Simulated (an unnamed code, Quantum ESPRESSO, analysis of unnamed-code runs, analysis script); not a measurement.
# Do two programs agree on N_i in AlN (P6_3mc)? (unnamed code and Quantum ESPRESSO), part 2 of 2

Aim: the levels of N_i in AlN (P6_3mc) from two independent programs, on the same model: a cell of 72 host atoms with 1 N put in. One script applies the same correction to both.

The unnamed code and Quantum ESPRESSO ; two programs on one cell.

So far: The starting structure; the unnamed code: the charge states.

## Step 3: Quantum ESPRESSO: the charge states

Level of this step: Quantum ESPRESSO plane-wave DFT, PBEsol, GBRV 1.5 PBEsol potentials; relaxation of all atoms of a defect supercell at fixed charge in a uniform background (Quantum ESPRESSO).

Each charge needs its own total energy at its own relaxed structure. Quantum ESPRESSO starts from the structures that the unnamed code relaxed in the same cell. A uniform background keeps charged cells neutral.

Method: Quantum ESPRESSO plane-wave DFT, PBEsol, GBRV 1.5 PBEsol potentials. One state in full; the table below says how the others differ.

Contents of pw.in:

```
&CONTROL
  calculation = 'relax'
  prefix = 'pwscf'
  outdir = './tmp'
  pseudo_dir = './pseudo'
  tprnfor = .true.
  disk_io = 'low'
  nstep = 70
  forc_conv_thr = 0.00078
  etot_conv_thr = 0.0001
/
&SYSTEM
  ibrav = 0
  nat = 73
  ntyp = 2
  ecutwfc = 40
  ecutrho = 324
  nbnd = 152
  occupations = 'fixed'
  tot_charge = -3
  nosym = .true.
/
&ELECTRONS
  conv_thr = 7d-08
  electron_maxstep = 100
  mixing_beta = 0.5
/
&IONS
  ion_dynamics = 'bfgs'
/
ATOMIC_SPECIES
Al    26.9815 al_pbesol_v1.uspp.F.UPF
N     14.0070 n_pbesol_v1.2.uspp.F.UPF
CELL_PARAMETERS angstrom
   9.3449669604   -0.0000000009    0.0000000000
  -4.6724836302    8.0929788684    0.0000000000
   0.0000000000    0.0000000000    9.9778324024
ATOMIC_POSITIONS crystal
Al     0.2231892229    0.1125002680    0.2457998734
Al     0.1132525802    0.2223810361    0.5060430054
[... 30 atom lines left out ...]
Al     0.5677421625    0.4658007670    0.2364322656
[... 4 atom lines left out ...]
Al     0.4643521946    0.5652817609    1.0130727749
N      0.5520198819    0.4351105931    0.9288793461
[... 1 atom line left out ...]
Al     0.5670403335    0.7684889368    0.2368587158
[... 5 atom lines left out ...]
N      0.5521063905    0.7833670448    0.9292507672
[... 12 atom lines left out ...]
N      0.7965077792    0.5393677116    0.2069395475
[... 1 atom line left out ...]
Al     0.7706824323    0.5651181206    1.0127294802
[... 2 atom lines left out ...]
Al     0.8699160178    0.7680307726    0.2364432055
[... 2 atom lines left out ...]
N      0.7955972196    0.9226094312    0.2080514331
[... 1 atom line left out ...]
Al     0.7703205711    0.8713246808    1.0130691482
N      0.9005104081    0.7837812701    0.9288208945
[... 1 atom line left out ...]
N      0.6687791005    0.6670381341    0.1097097427
K_POINTS crystal
1
0.25 0.25 0.25 1.0
```

Contents of pp_potential.in:

```
&INPUTPP
  prefix = 'pwscf'
  outdir = './tmp'
  filplot = 'potential.dat'
  plot_num = 11
/
&PLOT
  nfile = 1
  filepp(1) = 'potential.dat'
  iflag = 3
  output_format = 6
  fileout = 'potential.cube'
/
```

Run with:

```sh
$ OMP_NUM_THREADS=1 mpirun -n 4 pw.x -in pw.in > pw.out
$ OMP_NUM_THREADS=1 mpirun -n 4 pp.x -in pp_potential.in > pp_potential.out
```

What it wrote:

```text
[shortened: banners, details of potentials and solvers, and blank lines are left out]
     one sub-group per band group will be used
     scalapack distributed-memory algorithm (size of sub-group:  2*  2 procs)
     bravais-lattice index     =            0
     lattice parameter (alat)  =      17.6594  a.u.
     unit-cell volume          =    5092.3586 (a.u.)^3
     number of atoms/cell      =           73
     number of atomic types    =            2
     number of electrons       =       296.00
     number of Kohn-Sham states=          152
     kinetic-energy cutoff     =      40.0000  Ry
     charge density cutoff     =     324.0000  Ry
     scf convergence threshold =      7.0E-08
     mixing beta               =       0.5000
     number of iterations used =            8  plain     mixing
     energy convergence thresh.=      1.0E-04
     force convergence thresh. =      7.8E-04
     Exchange-correlation= SLA  PW   PSX  PSC
                           (   1   4  10   8   0   0   0)
[...]
new trust radius        =       0.0017666776 bohr
[...]
ATOMIC_POSITIONS (crystal)
Al               0.2231947023        0.1124972651        0.2458113929
[...]
Self-consistent Calculation
[...]
k = 0.2500 0.4330 0.2341 ( 21770 PWs)   bands (ev):
    -7.9365  -7.6340  -7.5955  -7.4238  -7.1661  -7.1400  -6.7746  -6.6934
[...]
highest occupied, lowest unoccupied level (ev):     8.8757   11.9186
!    total energy              =    -988.62477038 Ry
[...]
convergence has been achieved in   6 iterations
     Forces acting on atoms (cartesian axes, Ry/au):
     atom    1 type  1   force =    -0.00000796   -0.00000551    0.00002508
[...]
Total force =     0.001044     Total SCF correction =     0.000021
[...]
bfgs converged in   3 scf cycles and   2 bfgs steps
[...]
End of BFGS Geometry Optimization
     Final energy             =    -988.6247703752 Ry
[...]
ATOMIC_POSITIONS (crystal)
Al               0.2231993413        0.1124932957        0.2458195857
[...]
JOB DONE.
```

The runs, on 4 MPI ranks of AMD EPYC 9R45, shared host:

```csv
charge,moment held (μB),k-points,occupations,outcome,force calls,largest force component (eV/Å)
−3,no spin,"one point at (¼, ¼, ¼)",fixed,converged,3,0.0070
−1,no spin,"one point at (¼, ¼, ¼)",fixed,converged,2,0.012
+1,no spin,"one point at (¼, ¼, ¼)",0.01 eV wide,converged,5,0.018
−3,2,"one point at (¼, ¼, ¼)",fixed,converged,2,0.0090
−2,1,"one point at (¼, ¼, ¼)",fixed,converged,2,0.018
0,1,"one point at (¼, ¼, ¼)",fixed,converged,3,0.0089
```

## Step 4: Corrections

A charged cell interacts with its periodic copies and the background. The energy of a point charge, screened by the host's static dielectric constant, removes the leading part. The potential at far atoms (Gaussian weight of 0.7 Å), less the host's and less the model's, gives a shift, which enters times the charge. Each program has its own host run, band edges and elemental references.

unnamed code, by state, in eV:

```csv
charge,moment (μB),"energy over the host, electrons at the valence top",point-charge term,shift at far sites,its spread,correction
−3,0,-365.192,2.348,0.162,0.072,1.863
−1,0,-371.796,0.261,0.091,0.068,0.170
+1,0,-374.820,0.261,0.036,0.087,0.297
−3,2,-362.878,2.348,0.206,0.118,1.730
−2,1,-367.385,1.044,0.136,0.057,0.771
0,1,-373.611,0.000,0.069,0.067,0.000
```

Quantum ESPRESSO, by state, in eV:

```csv
charge,moment (μB),"energy over the host, electrons at the valence top",point-charge term,shift at far sites,its spread,correction
−3,0,-260.074,2.348,0.159,0.086,1.871
−1,0,-266.653,0.261,0.086,0.073,0.175
+1,0,-269.625,0.261,0.024,0.094,0.285
−3,2,-257.778,2.348,0.204,0.113,1.737
−2,1,-262.272,1.044,0.133,0.070,0.778
0,1,-268.458,0.000,0.060,0.075,0.000
```

## Step 5: Side by side

Gap and levels in eV, each from its own valence top; in brackets without the correction:

```csv
program,gap,(+1/0),(0/−1),(−1/−2),(−2/−3)
unnamed code,4.084,0.913 (1.209),1.985 (1.814),5.012 (4.411),3.286 (2.193)
Quantum ESPRESSO,4.075,0.882 (1.167),1.979 (1.804),4.985 (4.382),3.290 (2.197)
```

Formation energies in eV, Fermi level at the valence top, the exchanged atoms taken from or given to their elements:

```csv
charge,unnamed code,Quantum ESPRESSO,difference
+1,3.953,3.962,0.009
0,4.866,4.844,-0.022
−1,6.850,6.823,-0.027
−2,11.862,11.808,-0.054
−3,15.148,15.098,-0.050
```

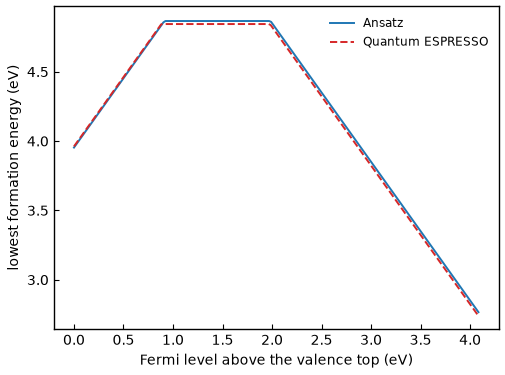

Lowest formation energy against the Fermi level, by program.

## Step 6: What came out

```yaml
difference_in_the_gap: 0.009 eV
largest_difference_in_a_level: 0.031 eV
largest_difference_in_a_formation_energy: 0.054 eV
```

What this shows: The corrected levels differ by at most 0.031 eV, at (+1/0), the gaps by 0.009 eV and the formation energies by 0.054 eV. The unnamed code gives (+1/0) at 0.91 and (0/−1) at 1.98 eV above the valence top, in a gap of 4.08 eV (charges −3 to +1 were run). Quantum ESPRESSO gives (+1/0) at 0.88 and (0/−1) at 1.98 eV above the valence top, in a gap of 4.08 eV (charges −3 to +1 were run). From the first structures the second relaxations gained under 0.001 eV. The remarks that follow take the numbers of the unnamed code. Of the steps between neighbouring charges, (−1/−2) (5.01 eV) lies outside the gap. Where such a step puts a carrier into a host band, it costs more at these k-points than at the band edge (no band-filling term is applied), and its value means little; where the carrier stays bound, the too small gap or a large relaxation puts the step outside. The step into charge −2 lies higher than the step out of it, so by these energies that charge is never the lowest (negative-U order). At this k-point the host supercell misses the unit cell's energy on a dense mesh by 0.016 eV an atom, so the levels may move on a mesh. The largest move off an ideal site is 0.8 Å at charge −2 and 1.2 Å at 0; each charge was relaxed from one start, so a lower structure may have been missed. At charge +1 filled and empty levels lie within 0.3 eV and only the state without spin was run, so a spin-aligned state could be lower. The added atom ends up to 1.1 Å from its starting site, where the model charge stands; other sites weren't tried, so a charge may sit in a place that isn't its lowest. The potential shift scatters over the far sites; times the charge that is up to 0.36 eV, a measure of how far the corrections hold. The elemental reference is the N2 molecule, taken at 0 K, with no correction of the binding and no zero-point energy. Core time for the states listed: 16 min with the unnamed code, the first from displaced ideal sites and the others chained to it, on shared hosts. Agreement tests the programs, not the model: both share the functional (unnamed code's PAW files were made with PBE), the cell, the sampling and the correction. Keep in mind: one k-point off the zone centre stands for the whole zone; the host was not tested for a distortion of lower energy; PBEsol makes the gap too small and tends to spread out bound carriers.

[Logs are printed without paths, hosts, clocks, repeated set-up lines and the standing remarks that a program may print on its own settings, such as how far it seeks lower states.]

[Hosts, paths, dates, database ids (printed as entryN), source tags and the programs' standing remarks are cut or masked in the printed files.]

[Where a table of states has a column of steps, it counts the stored structures, which are thinned; the runs took as many ionic steps or more.]

[For some hosts the program warned that the k-mesh of the response run may be too coarse for force constants and the static dielectric constant; such warnings are not shown here.]

[This study's Quantum ESPRESSO runs used version 7.5.]
